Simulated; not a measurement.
**Single-point calculation of Al₄N₄F (part 3 of 3)**

Continued. System: Al₄N₄F (slab, 9 atoms in the cell). Method: DFT LDA, scalar-relativistic, plane waves, PAW, PAW set soft_1, spin-polarised; cutoff 420 eV, 9×9×1 k-mesh, Gaussian smearing of 0.05 eV, collinear spins. The structure derives from an entry of the Crystallography Open Database.

Geometry of the input (Å; fractional positions):
```
3.0887  0.0000  0.0000
-1.5443  2.6749  0.0000
0.0000  0.0000  24.9417
N  0.3333  0.6667  0.1604
Al 0.6667  0.3333  0.1838
N  0.6667  0.3333  0.2595
Al 0.3333  0.6667  0.2829
N  0.3333  0.6667  0.3607
Al 0.6667  0.3333  0.3799
N  0.6667  0.3333  0.4585
Al 0.3333  0.6667  0.4788
F  0.7778  0.2222  0.4892
```

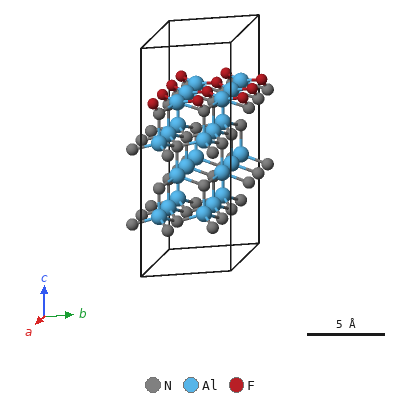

The structure as given in the input (ball-and-stick view of the 3 × 2 repeat of the cell, with the vacuum cut short, seen slightly off an axis; bonded neighbours outside the cell are drawn too). An atom can appear more than once, as a periodic image.

### Log, continued
```
SCF iter  41: F=—  HF=-4329.256727 eV  |F-HF|=—  |Δ(HF+E_count)|=   1.43e-4  Δρ=4.93e-5 (↑4.93e-5 ↓1.96e-5)  dr2=2.22e-5  dr2_m=1.33e-6  M=0.473 μB ∫|m|=0.509 μB  ethr=3.94e-7  p=0.147 e·Å  D=1.29e-1 V/Å  ΔV_dip=-3.22 eV  dr2_dipole=2.90e-6  V_vac-E_F(+/−)=4.58/7.80 eV  ⟨swp⟩=7.8  Hψ=7767  notcnv=0
SCF iter  42: F=—  HF=-4329.256724 eV  |F-HF|=—  |Δ(HF+E_count)|=   2.56e-6  Δρ=1.12e-5 (↑4.29e-6 ↓1.12e-5)  dr2=1.51e-6  dr2_m=5.29e-8  M=0.472 μB ∫|m|=0.509 μB  ethr=5.68e-8  p=0.147 e·Å  D=1.29e-1 V/Å  ΔV_dip=-3.21 eV  dr2_dipole=9.56e-7  V_vac-E_F(+/−)=4.59/7.80 eV  ⟨swp⟩=4.3  Hψ=5141  notcnv=0
SCF iter  43: F=—  HF=-4329.256724 eV  |F-HF|=—  |Δ(HF+E_count)|=   1.42e-7  Δρ=3.02e-6 (↑2.73e-6 ↓3.02e-6)  dr2=2.82e-7  dr2_m=2.66e-9  M=0.472 μB ∫|m|=0.510 μB  ethr=3.88e-9  p=0.147 e·Å  D=1.29e-1 V/Å  ΔV_dip=-3.21 eV  dr2_dipole=1.33e-7  V_vac-E_F(+/−)=4.59/7.80 eV  ⟨swp⟩=1.8  Hψ=3807  notcnv=0
SCF iter  44: F=-4329.256724 eV  HF=-4329.256724 eV  |F-HF|=1.17e-8  |Δ(HF+E_count)|=   1.40e-9  Δρ=6.72e-7 (↑6.72e-7 ↓5.81e-7)  dr2=9.31e-9  dr2_m=1.36e-10  M=0.472 μB ∫|m|=0.510 μB  ethr=2.56e-10  p=0.147 e·Å  D=1.29e-1 V/Å  ΔV_dip=-3.21 eV  dr2_dipole=2.97e-9  V_vac-E_F(+/−)=4.59/7.80 eV  ⟨swp⟩=10.4  Hψ=10824  notcnv=0
iter 45 did not close the SCF: its close was put off for the exchange–correlation potential of the local minority spin (scf_convergence_deferred on its scf_iter line)
SCF iter  45: F=-4329.256724 eV  HF=-4329.256724 eV  |F-HF|=1.18e-8  |Δ(HF+E_count)|=  9.09e-13  Δρ=6.72e-7 (↑6.72e-7 ↓5.81e-7)  dr2=9.31e-9  dr2_m=1.36e-10  M=0.472 μB ∫|m|=0.510 μB  ethr=2.39e-11  p=0.147 e·Å  D=1.29e-1 V/Å  ΔV_dip=-3.21 eV  dr2_dipole=2.97e-9  V_vac-E_F(+/−)=4.59/7.80 eV  ⟨swp⟩=8.0  Hψ=10778  notcnv=0
SCF iter  46: F=-4329.256724 eV  HF=-4329.256724 eV  |F-HF|=6.30e-10  |Δ(HF+E_count)|=   1.22e-9  Δρ=3.31e-7 (↑3.31e-7 ↓2.91e-7)  dr2=7.41e-10  dr2_m=2.50e-11  M=0.472 μB ∫|m|=0.510 μB  ethr=2.39e-11  p=0.147 e·Å  D=1.29e-1 V/Å  ΔV_dip=-3.21 eV  dr2_dipole=1.12e-12  V_vac-E_F(+/−)=4.59/7.80 eV  ⟨swp⟩=7.9  Hψ=9380  notcnv=0
SCF 1 converged in 46 iterations: F = -4329.256724 eV  dr2 = 7.41e-10
  greatest PAW one-centre occupation: 0.951 electrons in one spin orbital (limit 2), on the F atom at site 8 (counted from 0), in its partial waves of l = 0
at 11 of the mixer's solves, the last at iteration 32, it left a direction of its history that read negative out of its fit and stepped the other way along it
WARN: The output density's exchange-correlation potential varies sharply where the density is thin. Do not read a vacuum level from v_tot or v_xc, or from such a field of the output density. On a cell that repeats whose density bears no net charge and no dipole along the vacuum's axis use v_es (v_loc + v_h of the components); under efield.dipole_correction with no amplitude use v_es + v_field, which holds any external_charges[].barrier, or the levels of the report's work_function block, which leave it out; under a non-zero efield.amplitude the vacuum is tilted and has no level; on a cell that repeats and bears such a dipole with no correction it is tilted too, and efield.dipole_correction with no amplitude gives each side of its ramp a level where efield: is served; in a cell that repeats whose density bears a net charge (total_charge, or a fill off its count) it is curved and has none; of a slab under crystal.periodic whose density bears no net charge use v_es, which has a level on each side, short of where the two are joined; of another it falls or rises all the way out and has none; of a slab beside external_charges read slab_vacuum_level instead, which it has where they leave it neutral. The grid or the basis barely resolves most such structure, and the values can differ between equally converged runs; as a rule a tighter scf.convergence.dr2_threshold does not remove it. Where the density itself ripples (under the LDA too) a higher basis.ecutwfc lessens it. The files hold the spikes' plane waves up to the density's cutoff. Files: v_tot_of_output_density and the like, and their columns of v_z.tsv (output.write_potential); v_xc_of_output_density and the like, and their columns of v_comp_z.tsv (output.write_potential_components). Measured: with its Gaussian average of σ = 0.25 Å subtracted twice, the exchange-correlation potential is over 0.1 eV at 100 of the grid points where the equally averaged density (valence and model cores) is under 1e-3 e/Å³, and 0.327 eV at the most among them, at an averaged density of 3.6e-5 e/Å³. The input density's (outcome.potential() and, of a run that writes arrays, v_tot and v_xc) is over 0.1 eV, so measured, at 100 points of its own thin density, 0.327 eV at the most. See output.write_potential in the manual, Limitations
SCF converged after 46 iterations
Magnetization: 0.4721 μB (19.7360 up, 19.2640 down)
Absolute magnetization: 0.5103 μB (∫|ρ↑−ρ↓|, with the PAW one-centre terms)
Spin contamination: 0.0216 ħ² per cell (⟨S²⟩ above its minimum at these occupations)
Per-site moments (μB) at R_I (Å): [(0.31094785717285595, 0.7739423901296465), (0.003285772481318541, 0.7739423901296465), (0.014435350012763633, 0.7739423901296464), (0.0012289690416459867, 0.7739423901296464), (0.0002204360837390634, 0.7615374301051862), (-0.00010590810026624354, 0.7615374301051862), (-2.6818272187109734e-5, 0.3996655747743685), (-0.0003287299143429636, 0.6575310158217131), (-6.294438884191018e-5, 0.3996655747743685)]
Free energy (F): -4329.256724 eV
Harris-Foulkes:  -4329.256724 eV  (|F-HF|=6.30e-10)
Internal energy: -4329.252153 eV  (E = F + TS)
E sigma→0 (E₀):  -4329.254438 eV
Entropy (-TS):   -0.004571 eV (-0.508 meV/atom)
Fermi energy:    0.732818 eV
Dipole field:    D = 0.128817 V/Å  (p = 0.146693 e·Å, saw-weighted, corrected)
Work function:   Φ+ = 4.5870 eV   Φ− = 7.7999 eV
Levels:          The Fermi level and band energies are counted from a zero that moves with the ramp; work functions are not
--- Per-component energies (eV) ---
  E_band       = -398.602151
  E_kinetic    = 851.547013
  E_local      = -25267.481064  (includes V_loc(G=0)·N_el)
  E_nonlocal   = 295.130974
  E_hartree    = 12218.005439
  E_xc         = -467.014525
  E_vxc        = -523.558534  (∫ρ·V_xc dr)
  E_paw        = -2460.451751  (= ΣΔE_a)
  E_vpaw       = -187.291110  (= ΣTr[D̂ρ^β])
  E_aug_tail   = 0.004352  (compensation charges beyond the density's cutoff)
  E_efield     = 0.009448  (sawtooth field / dipole correction)
  E_vefield    = -2.964868  (∫n·V_field dr)
  E_ewald      = 10500.341666
  E_core_change = 0.656294  (= ΣΔE_core)
  E_smearing   = -0.004571  (= −TS)
  E_closure    = 0.000000  (closes the sum)
  Σ components = -4329.256724   (vs F -4329.256724, Δ=0.00e0)
--- Forces (eV/Å), atoms counted from 1 ---
  atom   1  N     -0.00390574     0.00225498     2.43075044
  atom   2  Al     0.00082004    -0.00047345    -3.21019464
  atom   3  N      0.00725927    -0.00419114     2.52656879
  atom   4  Al     0.02331343    -0.01346001    -1.93185295
  atom   5  N      0.09607663    -0.05546987     0.52465033
  atom   6  Al     0.26954250    -0.15562044    -0.59931101
  atom   7  N    -35.50474729    20.49867541   -52.27815175
  atom   8  Al     1.97924054    -1.14271506     0.28264433
  atom   9  F     33.13240118   -19.12900074    52.25481368
  max |Σ_I F_I| component: 8.28e-5 eV/Å
--- Band table (eV; the first three rows and the last of 50) ---
  k-point 0 ↑: bands = ["-42.0867", "-20.6635", "-19.5099", "-18.0805", "-17.4484", "-15.5126", "-14.4439", "-12.7207", "-7.4145", "-5.3156", "-4.2001", "-3.9434", "-3.8243", "-3.8215", "-1.8986", "-1.8976", "-1.0310", "-0.5892", "0.5127", "0.5127", "2.1314", "2.8791", "4.7449", "4.8491", "5.7438", "6.7465", "6.8382", "7.0520", "7.6209"]
  k-point 1 ↑: bands = ["-42.0660", "-20.6778", "-19.6336", "-18.0593", "-17.3417", "-15.3672", "-14.2749", "-12.5958", "-7.2799", "-5.3891", "-4.5657", "-4.2989", "-4.0176", "-3.7698", "-2.5569", "-2.0169", "-0.9247", "-0.4481", "-0.0533", "0.4116", "2.4058", "3.3167", "4.8087", "5.2004", "5.8044", "6.1841", "6.9639", "7.2260", "7.6378"]
  k-point 2 ↑: bands = ["-42.0135", "-20.7302", "-19.9061", "-18.0448", "-16.9799", "-14.9725", "-13.8740", "-12.2567", "-6.9803", "-6.2472", "-5.1798", "-4.6375", "-4.2749", "-4.1164", "-3.4592", "-2.2982", "-1.3251", "-0.5730", "-0.1586", "0.1688", "2.7404", "4.1726", "4.2690", "4.9926", "6.0057", "6.3399", "6.9975", "7.1026", "7.7889"]
  k-point 24 ↓: bands = ["-41.9942", "-21.1751", "-19.7731", "-18.4541", "-15.9510", "-14.0407", "-13.1727", "-11.0136", "-8.1778", "-7.0071", "-5.8506", "-4.9093", "-4.3992", "-3.8505", "-3.6967", "-2.7285", "-2.4674", "0.1213", "0.1861", "0.6513", "1.4533", "2.6079", "3.6736", "4.2646", "5.6899", "6.0714", "7.0980", "7.9726", "8.4424"]
--- Löwdin populations: 9 sites ---
  site symbol       q [e]    m [muB]
     0      N      5.7780     0.4762
     1     Al      1.9531    -0.0220
     2      N      5.9944     0.0183
     3     Al      1.9664     0.0027
     4      N      6.0021     0.0005
     5     Al      1.9692    -0.0013
     6      N      5.5401     0.0004
     7     Al      2.3692    -0.0080
     8      F      6.9725    -0.0000
  spilling = 0.011666 (of n_electrons = 39.000000)
```

### Key numbers

| quantity | value |
| --- | --- |
| outcome | converged |
| electrons treated | 39 |
| free energy | −4329.2567 eV |
| work function, top face | 4.59 eV |
| work function, bottom face | 7.80 eV |
| Fermi energy | 0.733 eV |
| gap on the k-point mesh | none (metallic) |
| net moment of the cell | 0.47 μB |
| integrated absolute moment | 0.51 μB |
| work function (upper face) | 4.59 eV |
| largest force (length of the vector) | 66.436 eV/Å |
| hardware | 1 thread of Arm Neoverse V2, 24 GiB of memory available, shared host |
| wall time | 3.4 min |
| peak memory | 0.79 GiB |

### Notes

The program warns: the PAW datasets were made with another functional; no lower state was ruled out; the exchange-correlation potential is rough where the density is thin.
